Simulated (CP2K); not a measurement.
# C2H6S (SMILES CSC): PM6

Aim: the vertical ionisation energy of C2H6S at PM6, from 2 runs. 

The results are computed with CP2K 2026.2.

4 further runs of the same task are left out: 1 that didn't finish, 3 set aside as unsound or not needed.

**What was measured.**

From NIST CCCBDB, for the gas: dipole moment 1.5 D.

How close the calculation comes is told below.

## 1. The molecule

The species is C2H6S (9 atoms), meant as a singlet with charge 0. As SMILES, `CSC`. The coordinates come from a PBE0-D4/def2-TZVP relaxation.

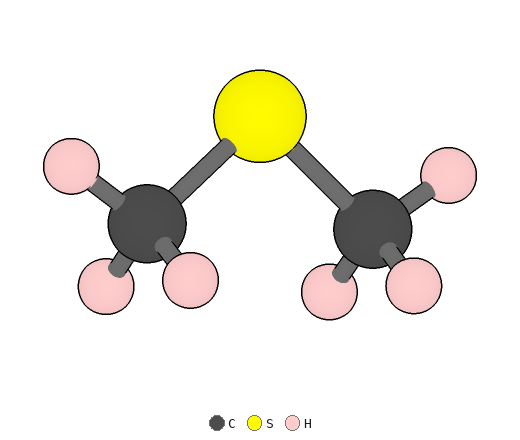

The structure, seen from a chosen angle (carbon dark grey, sulfur yellow, hydrogen pink).

## 2. A single-point energy at PM6

Input file molecule.xyz:

```xyz
9

C     -0.474900     1.046900    -0.732500
S      0.826500    -0.185400    -0.836000
C      0.522600    -1.063400     0.700100
H     -1.461300     0.579200    -0.706700
H     -0.404700     1.666000    -1.627400
H     -0.347400     1.684100     0.145100
H     -0.474300    -1.508800     0.710500
H      1.262800    -1.861300     0.767400
H      0.639300    -0.403800     1.562500
```

Input file calc.inp:

```
&GLOBAL
   PROJECT calc
   RUN_TYPE ENERGY
   PRINT_LEVEL MEDIUM
&END GLOBAL
&FORCE_EVAL
   METHOD QUICKSTEP
   &DFT
      CHARGE 0
      MULTIPLICITY 1
      &QS
         METHOD PM6
         EPS_DEFAULT 1.0E-10
         &SE
            &COULOMB
               CUTOFF [angstrom] 50
               RC_RANGE [angstrom] 0
            &END COULOMB
            &EXCHANGE
               CUTOFF [angstrom] 50
               RC_RANGE [angstrom] 0
            &END EXCHANGE
         &END SE
      &END QS
      &POISSON
         PERIODIC NONE
         POISSON_SOLVER ANALYTIC
      &END POISSON
      &SCF
         SCF_GUESS ATOMIC
         EPS_SCF 1.0E-07
         MAX_SCF 80
         ADDED_MOS 8
         &DIAGONALIZATION
            ALGORITHM STANDARD
         &END DIAGONALIZATION
         &MIXING
            METHOD DIRECT_P_MIXING
            ALPHA 0.4
         &END MIXING
      &END SCF
      # extra output
      &PRINT
         &MOMENTS
            PERIODIC F
            REFERENCE COM
            MAX_MOMENT 1
         &END MOMENTS
         &MO ON
            ENERGIES T
            OCCUPATION_NUMBERS T
            NDIGITS 6
            &EACH
               QS_SCF 0
            &END EACH
            ADD_LAST NUMERIC
         &END MO
         &HIRSHFELD OFF
         &END HIRSHFELD
      &END PRINT
   &END DFT
   &SUBSYS
      &CELL
         ABC [angstrom] 12.7 13.5 13.2
         PERIODIC NONE
      &END CELL
      &TOPOLOGY
         COORD_FILE_NAME molecule.xyz
         COORD_FILE_FORMAT XYZ
         &CENTER_COORDINATES
         &END CENTER_COORDINATES
      &END TOPOLOGY
   &END SUBSYS
&END FORCE_EVAL
```

Started as:

```
$ OMP_NUM_THREADS=1 cp2k.psmp calc.inp > calc.out
```

Log:

```text
CP2K| version string:                                       CP2K version 2026.2
[...]
 GLOBAL| Method name                                                        CP2K
[...]
 GLOBAL| Run type                                                         ENERGY
[...]
                             - Atoms:                                          9
[...]
                             - Spherical basis functions:                     23
[...]
 Number of electrons:                                                         20
[...]
     1 P_Mix/Diag. 0.40E+00    0.0     0.76548045       -13.3039522186 -1.33E+01
[...]
    26 DIIS/Diag.  0.66E-07    0.0     0.00000009       -18.4147315574 -7.46E-14
  *** SCF run converged in    26 steps ***
  Core-core repulsion energy [eV]:                           1029.62371814359676
  Core Hamiltonian energy [eV]:                              -781.27796432721914
  Two-electron integral energy [eV]:                        -1498.87216567996279
  Electronic energy [eV]:                                   -1530.71404716720053
  Total energy [eV]:                                         -501.09032902360377
  Atomic reference energy [eV]:                               500.88442444647467
  Heat of formation [kcal/mol]:                                -4.74827272589778
[...]
 SE_DIPOLE| Moment [Debye]          1.22916948      -0.27123991      -1.25550725
 SE_DIPOLE| Derivative [a.u.]       0.00000000       0.00000000       0.00000000
 ENERGY| Total FORCE_EVAL ( QS ) energy [hartree]            -18.414731557390873
[...]
```

It took 0.44 s on 1 thread of Arm Neoverse N1, shared host; peak memory 0.14 GiB.

## 3. The doublet cation, same level

molecule.xyz is that of step 2.

Input file run.inp:

```
&global
    project run
    run_type ENERGY
    print_level MEDIUM
&end global

&force_eval
    method QUICKSTEP
    &dft
        charge 1
        multiplicity 2
        lsd T
        &qs
            method PM6
            eps_default 1.0E-10
            &se
                &coulomb
                    cutoff [angstrom] 50
                    rc_range [angstrom] 0
                &end coulomb
                &exchange
                    cutoff [angstrom] 50
                    rc_range [angstrom] 0
                &end exchange
            &end se
        &end qs
        # cluster boundary conditions
        &poisson
            periodic NONE
            poisson_solver ANALYTIC
        &end poisson
        # SCF settings
        &scf
            scf_guess ATOMIC
            eps_scf 1.0E-07
            max_scf 80
            added_mos 8
            &diagonalization
                algorithm STANDARD
            &end diagonalization
            &mixing
                method DIRECT_P_MIXING
                alpha 0.4
            &end mixing
        &end scf
        &print
            &moments
                periodic F
                reference COM
                max_moment 1
            &end moments
            &mo ON
                energies T
                occupation_numbers T
                ndigits 6
                &each
                    qs_scf 0
                &end each
                add_last NUMERIC
            &end mo
            &hirshfeld OFF
            &end hirshfeld
        &end print
    &end dft
    # structure
    &subsys
        &cell
            abc 12.7 13.5 13.2
            periodic NONE
        &end cell
        &topology
            coord_file_name molecule.xyz
            coord_file_format XYZ
            &center_coordinates
            &end center_coordinates
        &end topology
    &end subsys
&end force_eval
```

Started as:

```
$ OMP_NUM_THREADS=1 cp2k.psmp run.inp > run.out
```

Log:

```text
CP2K| version string:                                       CP2K version 2026.2
[...]
 GLOBAL| Method name                                                        CP2K
[...]
 GLOBAL| Run type                                                         ENERGY
[...]
                             - Atoms:                                          9
[...]
                             - Spherical basis functions:                     23
[...]
 Number of electrons:                                                         10
[...]
     1 P_Mix/Diag. 0.40E+00    0.0     0.37206227       -12.9660913323 -1.30E+01
[...]
    27 DIIS/Diag.  0.58E-07    0.0     0.00000005       -18.1142001795 -2.45E-13
  *** SCF run converged in    27 steps ***
  Core-core repulsion energy [eV]:                           1029.62371814359676
  Core Hamiltonian energy [eV]:                              -754.39833231948410
  Two-electron integral energy [eV]:                        -1536.27568032383283
  Electronic energy [eV]:                                   -1522.53617248140040
  Total energy [eV]:                                         -492.91245433780369
  Atomic reference energy [eV]:                               500.88442444647467
  Heat of formation [kcal/mol]:                               183.83801257092694
[...]
 SE_DIPOLE| Moment [Debye]          0.04708345      -0.01037076      -0.04821298
 SE_DIPOLE| Derivative [a.u.]       0.00000000       0.00000000       0.00000000
 ENERGY| Total FORCE_EVAL ( QS ) energy [hartree]            -18.114200179460614
[...]
```

Run time: 0.48 s. Hardware: 1 thread of Arm Neoverse N1, shared host; peak memory 0.14 GiB.

## 4. Outcome

Level: PM6.

| quantity | value |
| --- | --- |
| singlet C2H6S: total energy | -18.41473 Eh |
| singlet C2H6S: dipole moment | 1.78 D |
| singlet C2H6S: HOMO energy | -8.47 eV |
| singlet C2H6S: LUMO energy | 0.85 eV |
| singlet C2H6S: HOMO–LUMO gap | 9.32 eV |
| singlet C2H6S: heat of formation | -4.7 kcal/mol |
| doublet cation: total energy | -18.11420 Eh |
| doublet cation: HOMO energy (highest over α and β) | -15.76 eV |
| doublet cation: LUMO energy (lowest over α and β) | -7.86 eV |
| doublet cation: heat of formation | 183.8 kcal/mol |
| vertical ionisation energy (to the doublet cation) | 8.178 eV |

**Reading.** Removing an electron at fixed nuclei costs 8.18 eV (189 kcal/mol). Experiment gives 1.50 D for the dipole moment (NIST CCCBDB), so the computed value is 0.28 D (19 %) too high.
